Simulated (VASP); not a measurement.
# Lattice of FeP across functionals and dispersion corrections, part 2 of 4

How close do the usual functionals, with and without dispersion, come to the cell of FeP? The start is a cell from a database of measured crystal structures.

VASP 6.6.1, plane waves and PAW; the level of theory is named at each step.

Still holding for the runs below: The magnetic state follows from one typed start and may not be the lowest. Experiment finds antiferromagnetic order in this phase (below 120 K, arxiv:2003.10968), so this ferromagnetic run describes another state.

So far. Step 2 (Relaxation with LDA): It ends with a largest force of 0.009 eV/Å and a pressure of 0.08 GPa. The volume lies -7.2 % from that of the database's start, which holds the thermal and zero-point expansion of its experiment. LDA is known to overbind. The conventional cell has a = 5.065, b = 3.000 and c = 5.675 Å.

### 3. Relaxation with PBEsol

This step: PBEsol, spin-polarised from a ferromagnetic start; plane waves and PAW (Fe, P) (VASP 6.6.1).

PBEsol restores the gradient expansion of exchange and is tuned for the cells of solids.

INCAR

```
SYSTEM = FeP
PREC = Accurate
ENCUT = 520
EDIFF = 1E-06
NELM = 100
ISMEAR = -1
SIGMA = 0.05
LREAL = .FALSE.
ALGO = Normal
GGA = PS
NBANDS = 45
ISPIN = 2
MAGMOM = 3 3 3 3 0 0 0 0
LASPH = .TRUE.
LMAXMIX = 4
LORBIT = 11
LWAVE = .FALSE.
LCHARG = .FALSE.
KPAR = 8
IBRION = 2
NSW = 60
ISIF = 3
EDIFFG = -0.01
```

POSCAR

```
FeP
1.0
    5.1870000000      0.0000000000      0.0000000000
    0.0000000000      3.0930000000      0.0000000000
    0.0000000000      0.0000000000      5.7930000000
Fe P
4 4
Direct
    0.9950000000      0.7500000000      0.2000000000
    0.0050000000      0.2500000000      0.8000000000
    0.5050000000      0.2500000000      0.7000000000
    0.4950000000      0.7500000000      0.3000000000
    0.8100000000      0.7500000000      0.5700000000
    0.1900000000      0.2500000000      0.4300000000
    0.6900000000      0.2500000000      0.0700000000
    0.3100000000      0.7500000000      0.9300000000
```

KPOINTS

```
Automatic mesh
0
Gamma
5 9 5
0 0 0
```

Potentials, in the order of the species: Fe and P (PBE family, release 64).

The run is started by

```
> mpirun -np 8 vasp_std
```

The log of the run:

```text
[banner, memory and clock lines left out]
running    8 mpi-ranks, on    1 nodes
 distrk:  each k-point on    1 cores,    8 groups
 distr:  one band on    1 cores,    1 groups

 POSCAR found type information on POSCAR FeP
 POSCAR found :  2 types and       8 ions
 [... a notice as in an earlier step ...]

 [... a notice as in an earlier step ...]

 LDA part: xc-table for (Slater+PW92), standard interpolation
 POSCAR, INCAR and KPOINTS ok, starting setup
 FFT: planning ... GRIDC
 FFT: planning ... GRID_SOFT
 FFT: planning ... GRID
 WAVECAR not read
 entering main loop
       N       E                     dE             d eps       ncg     rms          rms(c)
DAV:   1     0.411166467739E+03    0.41117E+03   -0.21311E+04  8100   0.131E+03
DAV:   2    -0.276493182980E+02   -0.43882E+03   -0.40772E+03  8120   0.320E+02
DAV:   3    -0.677868745799E+02   -0.40138E+02   -0.36836E+02  9201   0.111E+02
DAV:   4    -0.697204272115E+02   -0.19336E+01   -0.19026E+01 10768   0.231E+01
DAV:   5    -0.697754924292E+02   -0.55065E-01   -0.54994E-01 10428   0.361E+00    0.360E+01
DAV:   6    -0.768345392501E+02   -0.70590E+01   -0.68245E+01 10670   0.111E+02    0.338E+01
DAV:   7    -0.643723802076E+02    0.12462E+02   -0.39424E+01  9489   0.892E+01    0.108E+01
DAV:   8    -0.646534904003E+02   -0.28111E+00   -0.40746E+00 10822   0.973E+00    0.412E+00
DAV:   9    -0.645646644877E+02    0.88826E-01   -0.23764E-01 11825   0.553E+00    0.204E+00
DAV:  10    -0.645590981544E+02    0.55663E-02   -0.28336E-02 11281   0.976E-01    0.900E-01
DAV:  11    -0.645552416336E+02    0.38565E-02   -0.34826E-03 10500   0.497E-01    0.254E-01
DAV:  12    -0.645550888605E+02    0.15277E-03   -0.62419E-04 10550   0.229E-01    0.120E-01
DAV:  13    -0.645550651602E+02    0.23700E-04   -0.59376E-05 12344   0.690E-02    0.618E-02
DAV:  14    -0.645550654953E+02   -0.33502E-06   -0.13472E-05 11761   0.271E-02    0.248E-02
DAV:  15    -0.645550657353E+02   -0.24006E-06   -0.33402E-06  8149   0.213E-02
   1 F= -.64555066E+02 E0= -.64536967E+02  d E =-.645551E+02  mag=     1.5987
 curvature:   0.00 expect dE= 0.000E+00 dE for cont linesearch  0.000E+00
 trial: gam= 0.00000 g(F)=  0.207E-01 g(S)=  0.978E+00 ort = 0.000E+00 (trialstep = 0.100E+01)
 search vector abs. value=  0.999E+00
 bond charge predicted
       N       E                     dE             d eps       ncg     rms          rms(c)
DAV:   1    -0.707702826295E+02   -0.62152E+01   -0.10571E+02  9235   0.108E+02    0.282E+01
DAV:   2    -0.705782254628E+02    0.19206E+00   -0.36112E+01 10060   0.913E+01    0.194E+01
DAV:   3    -0.647298726885E+02    0.58484E+01   -0.16412E+01  9364   0.647E+01    0.705E+00
DAV:   4    -0.643674577164E+02    0.36241E+00   -0.23059E+00 12333   0.107E+01    0.230E+00
DAV:   5    -0.643302625607E+02    0.37195E-01   -0.55866E-02 13131   0.242E+00    0.128E+00
DAV:   6    -0.643198110786E+02    0.10451E-01   -0.71479E-03 10767   0.559E-01    0.595E-01
DAV:   7    -0.643173552745E+02    0.24558E-02   -0.24529E-03 10607   0.358E-01    0.151E-01
DAV:   8    -0.643173196917E+02    0.35583E-04   -0.45512E-04 10505   0.234E-01    0.123E-01
DAV:   9    -0.643173450861E+02   -0.25394E-04   -0.10310E-04 12275   0.572E-02    0.831E-02
DAV:  10    -0.643173321729E+02    0.12913E-04   -0.13226E-05 12136   0.420E-02    0.351E-02
DAV:  11    -0.643173283632E+02    0.38097E-05   -0.10336E-05 12484   0.197E-02    0.123E-02
DAV:  12    -0.643173282148E+02    0.14844E-06   -0.92452E-07  5222   0.849E-03
   2 F= -.64317328E+02 E0= -.64301423E+02  d E =0.237738E+00  mag=     1.2677
[... from here on, the cycles between the ionic steps are left out ...]
   3 F= -.64778515E+02 E0= -.64761774E+02  d E =-.223449E+00  mag=     1.4334
   4 F= -.64778613E+02 E0= -.64761892E+02  d E =-.223547E+00  mag=     1.4305
   5 F= -.64778522E+02 E0= -.64761821E+02  d E =-.223456E+00  mag=     1.4278
   6 F= -.64785122E+02 E0= -.64769601E+02  d E =-.660054E-02  mag=     1.4192
   7 F= -.64788794E+02 E0= -.64774823E+02  d E =-.102721E-01  mag=     1.4027
   8 F= -.64789083E+02 E0= -.64775558E+02  d E =-.288859E-03  mag=     1.3993
   9 F= -.64789519E+02 E0= -.64775804E+02  d E =-.725469E-03  mag=     1.4008
  10 F= -.64789870E+02 E0= -.64776426E+02  d E =-.350679E-03  mag=     1.3905
  11 F= -.64789891E+02 E0= -.64776398E+02  d E =-.371640E-03  mag=     1.3925
 curvature:  -0.58 expect dE=-0.369E-04 dE for cont linesearch -0.432E-07
 trial: gam= 0.09181 g(F)=  0.405E-04 g(S)=  0.226E-04 ort =-0.925E-05 (trialstep = 0.102E+01)
 search vector abs. value=  0.712E-04
 bond charge predicted
       N       E                     dE             d eps       ncg     rms          rms(c)
DAV:   1    -0.647899506092E+02   -0.59419E-04   -0.23315E-03 10841   0.314E-01    0.633E-02
DAV:   2    -0.647899796046E+02   -0.28995E-04   -0.45898E-04 11378   0.268E-01    0.614E-02
DAV:   3    -0.647899262153E+02    0.53389E-04   -0.11210E-04 10372   0.165E-01    0.154E-02
DAV:   4    -0.647899239903E+02    0.22249E-05   -0.13474E-05  9793   0.201E-02    0.584E-03
DAV:   5    -0.647899236307E+02    0.35963E-06   -0.66172E-07  4910   0.964E-03
  12 F= -.64789924E+02 E0= -.64776416E+02  d E =-.327865E-04  mag=     1.3941
 trial-energy change:   -0.000033  1 .order   -0.000033   -0.000064   -0.000001
 step:   1.0468(harm=  1.0468)  dis= 0.00087  next Energy=   -64.789923 (dE=-0.326E-04)
 reached required accuracy - stopping structural energy minimisation
```

It took 4.6 min on 8 MPI ranks of Intel Xeon 6975P-C (Granite Rapids), shared host; peak memory 3.7 GiB; 36 min of CPU time.

OUTCAR, selected parts (step 3):

```text
 Found     45 irreducible k-points:

   NELECT =      52.0000    total number of electrons

 E-fermi :   9.8804

 spin component 1
 k-point     1 :       0.0000    0.0000    0.0000
  band No.  band energies     occupation
    ...
     23       9.0151      1.00000
     24       9.0388      1.00000
     25       9.0961      1.00000
     26       9.4680      0.99974
     27       9.4860      0.99962
     28      10.1734      0.00284
     29      11.3946      0.00000
     30      11.6579      0.00000
     31      13.0311      0.00000
     32      13.2713      0.00000
    ...

 k-point     2 :       0.2000    0.0000    0.0000
  band No.  band energies     occupation
    ...
     22       8.6445      1.00000
     23       8.9360      1.00000
     24       9.0715      1.00000
     25       9.3240      0.99999
     26       9.4545      0.99980
     27       9.9585      0.17327
     28      10.2477      0.00064
     29      11.8257      0.00000
     30      11.8338      0.00000
     31      12.3643      0.00000
    ...

 k-point     3 :       0.4000    0.0000    0.0000
  band No.  band energies     occupation
    ...
     22       8.6620      1.00000
     23       8.9658      1.00000
     24       9.1562      1.00000
     25       9.2574      1.00000
     26       9.2723      0.99999
     27      10.5090      0.00000
     28      11.1035      0.00000
     29      11.1912      0.00000
     30      12.3206      0.00000
     31      12.3499      0.00000
    ...

 k-point     4 :       0.0000    0.1111    0.0000
  band No.  band energies     occupation
    ...
     23       8.9886      1.00000
     24       9.0980      1.00000
     25       9.1636      1.00000
     26       9.3760      0.99996
     27       9.4822      0.99965
     28      10.2311      0.00090
     29      11.3786      0.00000
     30      11.7761      0.00000
     31      12.2612      0.00000
     32      12.5804      0.00000
    ...

  Total       -0.0025705      0.0077146     -0.0106353      0.0000000      0.0000000      0.0000000
  in kB       -0.0470265      0.1411365     -0.1945700      0.0000000      0.0000000      0.0000000
  external PRESSURE =      -0.0334867 kB  Pullay stress =       0.0000000 kB

  energy-cutoff  :      520.00
  volume of cell :       87.58
      direct lattice vectors                 reciprocal lattice vectors
     5.099543707  0.000000000  0.000000000     0.196095976  0.000000000  0.000000000
    -0.000000000  3.008805373  0.000000000    -0.000000000  0.332357822  0.000000000
     0.000000000  0.000000000  5.707685593     0.000000000  0.000000000  0.175202362

 POSITION                                       TOTAL-FORCE (eV/Angst)
 -----------------------------------------------------------------------------------
      5.08895      2.25660      1.14891         0.002038      0.000000      0.001614
      0.01059      0.75220      4.55878        -0.002038     -0.000000     -0.001614
      2.56036      0.75220      4.00275        -0.002038     -0.000000      0.001614
      2.53918      2.25660      1.70494         0.002038      0.000000     -0.001614
      4.12869      2.25660      3.23495         0.000538      0.000000     -0.000216
      0.97086      0.75220      2.47274        -0.000538     -0.000000      0.000216
      3.52063      0.75220      0.38111        -0.000538     -0.000000     -0.000216
      1.57892      2.25660      5.32658         0.000538      0.000000      0.000216
 -----------------------------------------------------------------------------------
    total drift:                                0.000000      0.000000      0.000000

  FREE ENERGIE OF THE ION-ELECTRON SYSTEM (eV)
  ---------------------------------------------------
  free  energy   TOTEN  =       -64.7899236307 eV

  energy  without entropy=      -64.7629077016  energy(sigma->0) =      -64.77641567

 total charge
# of ion       s       p       d       tot
------------------------------------------
    1        0.456   0.699   6.648   7.804
    2        0.456   0.699   6.648   7.804
    3        0.456   0.699   6.648   7.804
    4        0.456   0.699   6.648   7.804
    5        1.012   1.445   0.000   2.457
    6        1.012   1.445   0.000   2.457
    7        1.012   1.445   0.000   2.457
    8        1.012   1.445   0.000   2.457
--------------------------------------------------
tot          5.873   8.578  26.593  41.044

 magnetization (x)
# of ion       s       p       d       tot
------------------------------------------
    1        0.003   0.000   0.370   0.374
    2        0.003   0.000   0.370   0.374
    3        0.003   0.000   0.370   0.374
    4        0.003   0.000   0.370   0.374
    5       -0.002  -0.012   0.000  -0.014
    6       -0.002  -0.012   0.000  -0.014
    7       -0.002  -0.012   0.000  -0.014
    8       -0.002  -0.012   0.000  -0.014
--------------------------------------------------
tot          0.008  -0.048   1.482   1.442

[... 9 parts as in an earlier step ...]

[... 9 further parts left out ...]
```

The PAW data sets were made with PBE, which is usual practice but a small mismatch for other functionals.

Step by step:

```
step  energy less that of the first step (eV)  largest force (eV/Å)  pressure (GPa)  volume (Å³)
   1                                   0.0000                0.2565          -12.64        92.94
   2                                   0.2377                0.3647           23.66        81.14
   3                                  -0.2234                0.1538           -0.24        87.82
   4                                  -0.2235                0.1548            0.01        87.72
   5                                  -0.2235                0.1559            0.30        87.62
   6                                  -0.2301                0.0787            0.34        87.55
   7                                  -0.2337                0.0534            0.40        87.44
   8                                  -0.2340                0.0395           -0.76        87.83
   9                                  -0.2345                0.0430           -0.27        87.65
  10                                  -0.2348                0.0135            0.11        87.53
  11                                  -0.2348                0.0141            0.04        87.55
  12                                  -0.2349                0.0026            0.00        87.58
```

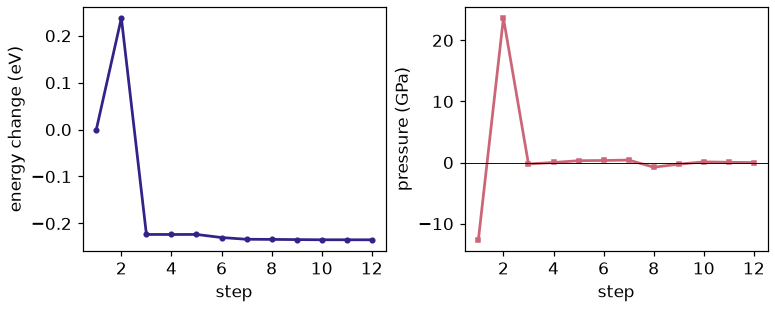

Energy and pressure along the relaxation.

```csv
"conventional cell, symmetrised",before,after,change
a (Å),5.187,5.100,-1.7 %
b (Å),3.093,3.009,-2.7 %
c (Å),5.793,5.708,-1.5 %
volume (Å³/atom),11.62,10.95,-5.8 %
```

The atoms that moved most (Å, as changes of fractional coordinates times the final cell):

```
atom      dx     dy      dz  length
  P6   0.002  0.000   0.018   0.019
  P7   0.002  0.000  -0.018   0.019
  P5  -0.002  0.000  -0.018   0.019
  P8  -0.002  0.000   0.018   0.019
 Fe3  -0.015  0.000   0.007   0.017
 Fe4   0.015  0.000  -0.007   0.017
 Fe1   0.015  0.000   0.007   0.017
 Fe2  -0.015  0.000  -0.007   0.017
```

The relaxed structure:

```
Fe P
1.0
     5.09954    0.00000    0.00000
     0.00000    3.00881    0.00000
     0.00000    0.00000    5.70769
Fe P
4 4
Cartesian
  5.0890 2.2566 1.1489
  0.0106 0.7522 4.5588
  2.5604 0.7522 4.0027
  2.5392 2.2566 1.7049
  4.1287 2.2566 3.2350
  0.9709 0.7522 2.4727
  3.5206 0.7522 0.3811
  1.5789 2.2566 5.3266
```

This step gave:

| Property | Result |
| --- | --- |
| free energy (TOTEN) | -64.7899 eV |
| energy at zero smearing | -64.7764 eV |
| Fermi energy | 9.880 eV |
| pressure | -0.003349 GPa |
| moment of the cell, from the last line of the log | 1.394 μB |
| SCF cycles over all ionic steps | 96 |

Spin moment in the PAW sphere by atom:

```
atom  spin moment in the PAW sphere (μB)
 Fe1                               0.374
 Fe2                               0.374
 Fe3                               0.374
 Fe4                               0.374
  P5                              -0.014
  P6                              -0.014
  P7                              -0.014
  P8                              -0.014
```

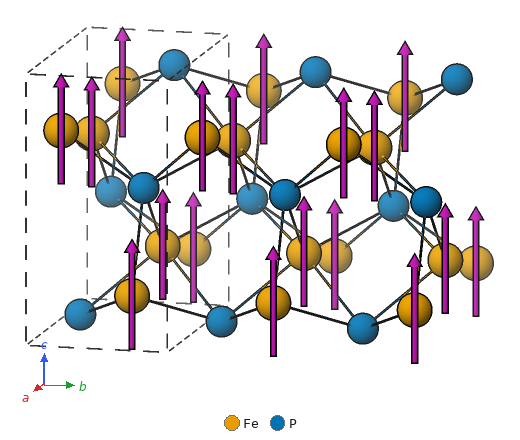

Spin moment in the PAW sphere as arrows, the longest 0.374 μB. Up and down stand for the sign. Arrows give size and sign along the axis of quantisation, drawn up and down the page. 1×3×1 cells are drawn. Some periodic images of atoms are drawn too.

It ends at 10.95 Å³/atom, -5.8 % from the start, with 0.00 GPa left. The conventional cell has a = 5.100, b = 3.009 and c = 5.708 Å.

[end of part 2 of 4]

[Lines on the potential files, build, host, timing and source positions are cut from VASP's logs without a mark.]

[Logs are printed without paths, hosts, clocks, repeated set-up lines and the standing remarks that a program may print on its own settings, such as how far it seeks lower states.]

[Hosts, paths, dates, database ids (printed as entryN), source tags and the programs' standing remarks are cut or masked in the printed files.]

[A measured line is paired with the nearest computed mode of its activity, which favours agreement.]

[In band tables of VASP the shares of atoms and orbitals are scaled to a sum of 1 inside the atoms' spheres.]
